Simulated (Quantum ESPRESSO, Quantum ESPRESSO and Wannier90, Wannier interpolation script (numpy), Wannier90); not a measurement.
**Te2Pt: Hall response under strain**

Aim: follow the Hall conductivities of Te2Pt as the cell is strained.

Main program and level: Quantum ESPRESSO and Wannier90; PBE, plane waves, spinors with spin–orbit coupling; Wannier interpolation.

The database entry behind the starting cell differs from later determinations by our own check (about 0.4 % short, ideal inner coordinate), so it need not match the best structure at ambient conditions.

## (1) Set-up

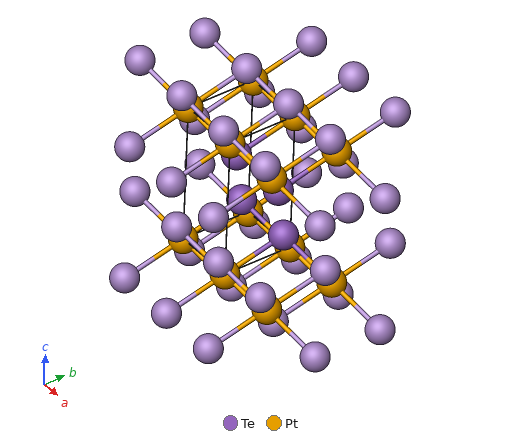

The starting structure, seen slightly off an axis (tellurium purple, platinum orange). 2×1×1 cells are drawn. Some periodic images of atoms are drawn too.

The cell is taken from the Crystallography Open Database. 

## (2) Self-consistent run, Quantum ESPRESSO

A spin Hall current needs spin–orbit coupling here, so the states are spinors from the start. The run fixes the density and the energy scale for the windows of the Wannier step.

scf.in

```
&control
  calculation = 'scf', prefix = 'w', outdir = './tmp', pseudo_dir = './pseudo'
/
&system
  ibrav = 0, nat = 3, ntyp = 2
  ecutwfc = 71
  occupations = 'smearing', smearing = 'fd', degauss = 0.003675
  nbnd = 59
  noncolin = .true., lspinorb = .true.
/
&electrons
  conv_thr = 1e-09, mixing_beta = 0.4, mixing_mode = 'plain', electron_maxstep = 100
/
CELL_PARAMETERS angstrom
 4.01000000 0.00000000 0.00000000
 -2.00500000 3.47276187 0.00000000
 0.00000000 0.00000000 5.20100000
ATOMIC_SPECIES
 Te 1.0 Te.upf
 Pt 1.0 Pt.upf
ATOMIC_POSITIONS crystal
 Te 0.33333333 0.66666667 0.25000000
 Te 0.66666667 0.33333333 0.75000000
 Pt 0.00000000 0.00000000 0.00000000
K_POINTS automatic
 6 6 4 0 0 0
```

Command:

```console
OMP_NUM_THREADS=1 mpirun -n 8 pw.x -nk 8 -in scf.in > scf.out
```

What it wrote:

```text
Program PWSCF v.7.5 starts
     [... lines left out ...]
     number of atoms/cell      =            3
     [... lines left out ...]
     number of electrons       =        50.00
     number of Kohn-Sham states=           59
     kinetic-energy cutoff     =      71.0000  Ry
     charge density cutoff     =     284.0000  Ry
     scf convergence threshold =      1.0E-09
     [... lines left out ...]
     12 Sym. Ops., with inversion, found
     [... lines left out ...]
     number of k points=    24  Fermi-Dirac smearing, width (Ry)=  0.0037
     [... lines left out ...]
     iteration # 10     ecut=    71.00 Ry     beta= 0.40
     [... lines left out ...]
     the Fermi energy is    14.5080 ev
!    total energy              =    -680.93532814 Ry
     estimated scf accuracy    <          9.9E-10 Ry
     smearing contrib. (-TS)   =      -0.00050191 Ry
     [... lines left out ...]
     convergence has been achieved in  10 iterations
     [... lines left out ...]
   JOB DONE.
```

Elapsed: 38 s, on 8 MPI ranks of Arm Neoverse V2, shared host; 5 min of CPU time.

Read from the output:

```
Fermi energy : 14.51 eV
```

The run, held to time reversal, converged; its Fermi energy lies at 14.51 eV on this program's zero.

## (3) Non-self-consistent run

This interface needs every point of a uniform mesh, without symmetry, and many empty states for the outer window.

nscf.in

```
&control
  calculation = 'nscf', prefix = 'w', outdir = './tmp', pseudo_dir = './pseudo', verbosity = 'low'
/
&system
  ibrav = 0, nat = 3, ntyp = 2
  ecutwfc = 71
  occupations = 'smearing', smearing = 'fd', degauss = 0.003675
  nbnd = 72
  noncolin = .true., lspinorb = .true.
  nosym = .true., noinv = .true.
/
&electrons
  conv_thr = 1e-09, mixing_beta = 0.4, mixing_mode = 'plain', electron_maxstep = 100, diago_full_acc = .true.
/
CELL_PARAMETERS angstrom
 4.01000000 0.00000000 0.00000000
 -2.00500000 3.47276187 0.00000000
 0.00000000 0.00000000 5.20100000
ATOMIC_SPECIES
 Te 1.0 Te.upf
 Pt 1.0 Pt.upf
ATOMIC_POSITIONS crystal
 Te 0.33333333 0.66666667 0.25000000
 Te 0.66666667 0.33333333 0.75000000
 Pt 0.00000000 0.00000000 0.00000000
K_POINTS crystal
48
 0.0000000000 0.0000000000 0.0000000000 0.02083333
 0.0000000000 0.0000000000 0.3333333333 0.02083333
 0.0000000000 0.0000000000 0.6666666667 0.02083333
 ... (the rest of the uniform mesh)
```

Command:

```console
OMP_NUM_THREADS=1 mpirun -n 8 pw.x -nk 8 -in nscf.in > nscf.out
```

What it wrote:

```text
     [... lines left out ...]
Program PWSCF v.7.5 starts
     [... lines left out ...]
     number of atoms/cell      =            3
     [... lines left out ...]
     number of electrons       =        50.00
     number of Kohn-Sham states=           72
     kinetic-energy cutoff     =      71.0000  Ry
     charge density cutoff     =     284.0000  Ry
     [... lines left out ...]
     No symmetry found
     [... lines left out ...]
     number of k points=    48  Fermi-Dirac smearing, width (Ry)=  0.0037
     [... lines left out ...]
     the Fermi energy is    14.5270 ev
     (compare with:    14.5080 eV, computed in scf)
     [... lines left out ...]
```

It took 78 s on 8 MPI ranks; 10 min of CPU time.

## (4) Overlaps, projections and spin matrices

Overlaps between neighbouring points give spreads and the position operator; the spin matrices serve the spin current.

pw2wan.in

```
&inputpp
  outdir = './tmp', prefix = 'w', seedname = 'w'
  write_mmn = .true., write_amn = .true., write_spn = .true., spn_formatted = .true.
/
```

Command:

```console
OMP_NUM_THREADS=1 mpirun -n 8 pw2wannier90.x -in pw2wan.in > pw2wannier90.out
```

What it wrote:

```text
     [... lines left out ...]
Program PW2WANNIER v.7.5 starts
     [... lines left out ...]
```

The job ended after 13 s (8 MPI ranks; 1.7 min of CPU time).

## (5) Wannier90

The subspace is chosen for smoothness across the zone with the frozen states kept; with no localisation steps the functions are the projections of the trial orbitals on that subspace.

w.win

```
num_wann = 28
num_bands = 44
exclude_bands = 1-28
dis_win_max = 24.57
dis_froz_max = 17.51
dis_num_iter = 40
dis_conv_tol = 1e-7
dis_mix_ratio = 0.8
num_iter = 0
conv_tol = 1e-6
conv_window = 4
num_print_cycles = 50
guiding_centres = true
spinors = true
spn_formatted = true
write_u_matrices = true
begin projections
f=0.333333,0.666667,0.250000:s;p
f=0.666667,0.333333,0.750000:s;p
f=0.000000,0.000000,0.000000:s;d
end projections
begin unit_cell_cart
ang
 4.01000000 0.00000000 0.00000000
 -2.00500000 3.47276187 0.00000000
 0.00000000 0.00000000 5.20100000
end unit_cell_cart
begin atoms_frac
Te 0.33333333 0.66666667 0.25000000
Te 0.66666667 0.33333333 0.75000000
Pt 0.00000000 0.00000000 0.00000000
end atoms_frac
mp_grid = 4 4 3
begin kpoints
 0.0000000000 0.0000000000 0.0000000000
 0.0000000000 0.0000000000 0.3333333333
 0.0000000000 0.0000000000 0.6666666667
 ... (the rest of the uniform mesh)
end kpoints
```

Command:

```console
OMP_NUM_THREADS=1 mpirun -n 8 wannier90.x w > wannier90.out
```

What it wrote:

```text
[excerpt: banners, tables of k-points and intermediate centres left out]
                                    SYSTEM
                                    ------
                              Lattice Vectors (Ang)
                    a_1     4.010000   0.000000   0.000000
                    a_2    -2.005000   3.472762   0.000000
                    a_3     0.000000   0.000000   5.201000
                   Unit Cell Volume:      72.42796  (Ang^3)
                        Reciprocal-Space Vectors (Ang^-1)
                    b_1     1.566879   0.904638  -0.000000
[...]
 All done: wannier90 exiting
```

Numbers from this step:

| Quantity | Value |
| --- | --- |
| gauge-invariant spread | 40.33 Å² |
| diagonal spread | 2.728 Å² |
| off-diagonal spread | 18.55 Å² |
| total spread | 61.61 Å² |

Interpolated by postw90 (geninterp) along a path through the zone, the model misses the run's bands near the Fermi energy by 82 meV r.m.s. (327 meV at most).

## (6) Sums over the zone

The spin Berry curvature peaks sharply where spin–orbit coupling splits states near the Fermi energy, so the sum is repeated on finer meshes, and a temperature smooths the occupation step.

A script takes Wannier90's subspace and gauge as they are, with no iterations of its own, and reads the exact spin matrices. Pairs of states closer than 0.02 eV are damped in the spin and orbital sums (the key broadening serves the optics alone). Meshes are rounded to multiples of the Wannier mesh, and the results are averaged over the point group, which imposes its zeros and equalities. 

berry.in

```
seed = w
model = wannier90
reduce_mesh = true
fermi_energy = 14.50804
temperature = 300
threads = 8
electrons = 22
meshes = 28 28 21  60 60 45  88 88 66
outer_window = -0.08 24.57
frozen_window = -0.08 17.51
broadening = 0.2
```

Command:

```console
python berry.py berry.in
```

What it wrote:

```text
Wannier interpolation of Berry-phase quantities

 bands 44, functions 28, k-points 48 (4 4 3), neighbours 8
 states in the outer window: 34 to 42; frozen: 26 to 28
 subspace: Omega_I = 40.3328 A^2 [...]; least singular value of the projections 3.86e-11; [...]; share on the trial orbitals 0.9561
 total spread 61.6129 A^2
   n      centre (A)                     spread (A^2)
   1    0.0004    2.3154    1.2856     1.6843
   2    0.0002    2.3147    1.2837     1.6906
   3    0.0008    2.3156    1.2569     2.7934
   4    0.0003    2.3143    1.2518     2.7936
   5    0.0001    2.2902    1.2859     2.7140
   6    0.0003    2.2902    1.2859     2.7139
[...]
sums are averaged over 24 operations of the point group (12 with time reversal)
 Fermi level of the model for 22 electrons at 300 K: 14.5702 eV (+62 meV from the typed one)
 model ready after 2 s

 anomalous Hall conductivity at the Fermi level (S/cm)
   mesh            T = 0: yz          zx          xy    |  T: yz          zx          xy       seconds   points summed
   28   28   21          0.0         0.0         0.0  |         0.0         0.0         0.0       3.3     16464
   60   60   45          0.0         0.0         0.0  |         0.0         0.0         0.0       3.4     16752
   88   88   66          0.0         0.0         0.0  |         0.0         0.0         0.0       9.5     49152
 mesh 28 28 21: spin Hall z:xy x:yz y:zx      48.0     100.7     138.7; orbital    -748.6    -284.7     654.6; Nernst   0.000   0.000   0.000
 mesh 60 60 45: spin Hall z:xy x:yz y:zx      38.7      71.5     121.2; orbital    -759.9    -279.4     644.4; Nernst   0.000   0.000   0.000
 mesh 88 88 66: spin Hall z:xy x:yz y:zx      38.1      72.5     121.2; orbital    -758.3    -272.2     648.0; Nernst   0.000   0.000   0.000
 largest part removed by the averaging on the shifted mesh 28 28 21 (noise of model and mesh): ahc 2, shc 23, ohc 30

 at the Fermi level, T = 300 K: states below 22.000, density of states 1.284 /eV a cell
[...]
plasma energies xx yy zz (eV):    4.799    4.799    4.540
[...]
spin Hall conductivity ((hbar/e) S/cm); rows current, columns field
   x         2.2        0.0        0.0
             0.0       -2.2       72.5
             0.0     -121.2        0.0
   y         0.0       -2.2      -72.5
            -2.2        0.0        0.0
           121.2        0.0        0.0
   z         0.0       38.1        0.0
           -38.1        0.0        0.0
             0.0        0.0        0.0
 orbital (atom-centred) Hall conductivity ((hbar/e) S/cm); rows current, columns field
   x       -28.3        0.0        0.0
             0.0       28.3     -272.2
             0.0     -648.0        0.0
   y         0.0       28.3      272.2
            28.3        0.0        0.0
           648.0        0.0        0.0
   z         0.0     -758.3        0.0
           758.3        0.0        0.0
             0.0        0.0        0.0
[...]
done after 19 s
```

It took 19 s on 8 threads; peak memory 0.24 GiB; 2.4 min of CPU time.

The model misses the run's bands near the Fermi energy by more than 50 meV r.m.s. or 400 meV, so its sums are not taken as properties.

Read from the output:

| Property | Result |
| --- | --- |
| least singular value of the projections | 3.86e-11 |
| miss along the path near the Fermi energy, r.m.s. | 0.0816 eV |
| miss along the path near the Fermi energy, largest | 0.3272 eV |

## (7) The state with spin–orbit coupling, Quantum ESPRESSO

The cell is changed (volume strain -0.080, counted from the unstrained cell), and the chain is run anew.

The cell differs from the one that the last finished run ended in (a 4.010 → 3.900 Å, b 4.010 → 3.900 Å, c 5.201 → 5.058 Å).

scf.in, as its differences from that of step 2:

```diff
@@ -14,5 +14,5 @@
 CELL_PARAMETERS angstrom
- 4.01000000 0.00000000 0.00000000
- -2.00500000 3.47276187 0.00000000
- 0.00000000 0.00000000 5.20100000
+ 3.90008119 0.00000000 0.00000000
+ -1.95004060 3.37756939 0.00000000
+ 0.00000000 0.00000000 5.05843449
 ATOMIC_SPECIES
```

Command:

```console
OMP_NUM_THREADS=1 mpirun -n 8 pw.x -nk 8 -in scf.in > scf.out
```

What it wrote:

```text
     [... lines left out ...]
Program PWSCF v.7.5 starts
     [... lines left out ...]
     number of atoms/cell      =            3
     [... lines left out ...]
     number of electrons       =        50.00
     number of Kohn-Sham states=           59
     kinetic-energy cutoff     =      71.0000  Ry
     charge density cutoff     =     284.0000  Ry
     scf convergence threshold =      1.0E-09
     [... lines left out ...]
     12 Sym. Ops., with inversion, found
     [... lines left out ...]
     number of k points=    24  Fermi-Dirac smearing, width (Ry)=  0.0037
     [... lines left out ...]
     iteration # 10     ecut=    71.00 Ry     beta= 0.40
     [... lines left out ...]
     the Fermi energy is    16.3375 ev
!    total energy              =    -680.89370328 Ry
     estimated scf accuracy    <          7.1E-10 Ry
     smearing contrib. (-TS)   =      -0.00045366 Ry
     [... lines left out ...]
     convergence has been achieved in  10 iterations
     [... lines left out ...]
```

The job ended after 32 s (8 MPI ranks).

Read from the output:

```
Fermi energy : 16.34 eV
```

The run, held to time reversal, converged; its Fermi energy lies at 16.34 eV on this program's zero.

## (8) Wannier90

Wannier90 is run for this member, with no localisation steps.

w.win, as its differences from that of step 5:

```diff
@@ -3,4 +3,4 @@
 exclude_bands = 1-28
-dis_win_max = 24.57
-dis_froz_max = 17.51
+dis_win_max = 26.64
+dis_froz_max = 19.34
 dis_num_iter = 40
@@ -23,5 +23,5 @@
 ang
- 4.01000000 0.00000000 0.00000000
- -2.00500000 3.47276187 0.00000000
- 0.00000000 0.00000000 5.20100000
+ 3.90008119 0.00000000 0.00000000
+ -1.95004060 3.37756939 0.00000000
+ 0.00000000 0.00000000 5.05843449
 end unit_cell_cart
```

Command:

```console
OMP_NUM_THREADS=1 mpirun -n 8 wannier90.x w > wannier90.out
```

What it wrote:

```text
[excerpt: banners, tables of k-points and intermediate centres left out]
                                    SYSTEM
                                    ------
                              Lattice Vectors (Ang)
                    a_1     3.900081   0.000000   0.000000
                    a_2    -1.950041   3.377569   0.000000
                    a_3     0.000000   0.000000   5.058434
                   Unit Cell Volume:      66.63372  (Ang^3)
                        Reciprocal-Space Vectors (Ang^-1)
                    b_1     1.611040   0.930134  -0.000000
[...]
 All done: wannier90 exiting
```

This step gave:

```yaml
gauge_invariant_spread: 40.04 Å²
diagonal_spread: 3.027 Å²
off_diagonal_spread: 19.09 Å²
total_spread: 62.15 Å²
```

Interpolated by postw90 (geninterp) along a path through the zone, the model misses the run's bands near the Fermi energy by 98 meV r.m.s. (376 meV at most).

## (9) Berry-phase sums

The same sums are made on Wannier90's model.

berry.in

```
seed = w
model = wannier90
reduce_mesh = true
fermi_energy = 16.33753
temperature = 300
threads = 8
electrons = 22
meshes = 28 28 21  60 60 45  88 88 66
outer_window = 0.92 26.64
frozen_window = 0.92 19.34
broadening = 0.2
```

Command:

```console
python berry.py berry.in
```

What it wrote:

```text
Wannier interpolation of Berry-phase quantities

 bands 44, functions 28, k-points 48 (4 4 3), neighbours 8
 states in the outer window: 34 to 42; frozen: 26 to 28
 subspace: Omega_I = 40.0395 A^2 [...]; least singular value of the projections 1.09e-11; [...]; share on the trial orbitals 0.9521
 total spread 62.1519 A^2
   n      centre (A)                     spread (A^2)
   1    0.0000    2.2514    1.2421     1.7380
   2    0.0002    2.2520    1.2486     1.7190
   3    0.0000    2.2512    1.2047     2.7578
   4    0.0003    2.2521    1.2197     2.7652
   5    0.0001    2.2207    1.2540     2.7199
   6    0.0000    2.2208    1.2540     2.7202
[...]
sums are averaged over 24 operations of the point group (12 with time reversal)
 Fermi level of the model for 22 electrons at 300 K: 16.4294 eV (+92 meV from the typed one)
 model ready after 2 s

 anomalous Hall conductivity at the Fermi level (S/cm)
   mesh            T = 0: yz          zx          xy    |  T: yz          zx          xy       seconds   points summed
   28   28   21          0.0         0.0         0.0  |         0.0         0.0         0.0       3.2     16464
   60   60   45          0.0         0.0         0.0  |         0.0         0.0         0.0       3.3     16752
   88   88   66          0.0         0.0         0.0  |         0.0         0.0         0.0       9.2     49152
 mesh 28 28 21: spin Hall z:xy x:yz y:zx      70.3      54.3      61.9; orbital    -812.2    -525.6     733.6; Nernst   0.000   0.000   0.000
 mesh 60 60 45: spin Hall z:xy x:yz y:zx      84.7      64.1      56.1; orbital    -811.8    -517.4     727.1; Nernst   0.000   0.000   0.000
 mesh 88 88 66: spin Hall z:xy x:yz y:zx      83.6      63.6      56.3; orbital    -811.7    -511.8     728.5; Nernst   0.000   0.000   0.000
 largest part removed by the averaging on the shifted mesh 28 28 21 (noise of model and mesh): ahc 5, shc 22, ohc 36

 at the Fermi level, T = 300 K: states below 22.000, density of states 1.217 /eV a cell
[...]
plasma energies xx yy zz (eV):    5.166    5.166    4.940
[...]
spin Hall conductivity ((hbar/e) S/cm); rows current, columns field
   x       -10.0        0.0        0.0
             0.0       10.0       63.6
             0.0      -56.3        0.0
   y         0.0       10.0      -63.6
            10.0        0.0        0.0
            56.3        0.0        0.0
   z         0.0       83.6        0.0
           -83.6        0.0        0.0
             0.0        0.0        0.0
 orbital (atom-centred) Hall conductivity ((hbar/e) S/cm); rows current, columns field
   x       -21.6        0.0        0.0
             0.0       21.6     -511.8
             0.0     -728.5        0.0
   y         0.0       21.6      511.8
            21.6        0.0        0.0
           728.5        0.0        0.0
   z         0.0     -811.7        0.0
           811.7        0.0        0.0
             0.0        0.0        0.0
[...]
done after 18 s
```

Run time: 18 s. Hardware: 8 threads; peak memory 0.24 GiB.

The model misses the run's bands near the Fermi energy by more than 50 meV r.m.s. or 400 meV, so its sums are not taken as properties.

This step gave:

| Quantity | Value |
| --- | --- |
| least singular value of the projections | 1.09e-11 |
| miss along the path near the Fermi energy, r.m.s. | 0.0975 eV |
| miss along the path near the Fermi energy, largest | 0.3756 eV |

## (10) Results

```json
{"comparison": "none obtained"}
```

In words: Fewer than two runs gave values that stand (unstrained: the model missed its limits, volume strain -0.080: the model missed its limits, volume strain -0.040: the model missed its limits, volume strain +0.020: the model missed its limits and volume strain +0.060: the model missed its limits), so the series gives no comparison.

[Logs and program files are shortened in this print: banners, set-up blocks, solver, clock and traceback lines can be left out without a mark of their own.]

[Logs are printed without paths, hosts, clocks, repeated set-up lines and the standing remarks that a program may print on its own settings, such as how far it seeks lower states.]

[Hosts, paths, dates, database ids (printed as entryN), source tags and the programs' standing remarks are cut or masked in the printed files.]

[Where a cell is said to come from a database of computed structures, the database is the Materials Project.]

[Lattice constants of own cells that a recipe calls measured were typed without a cited source.]
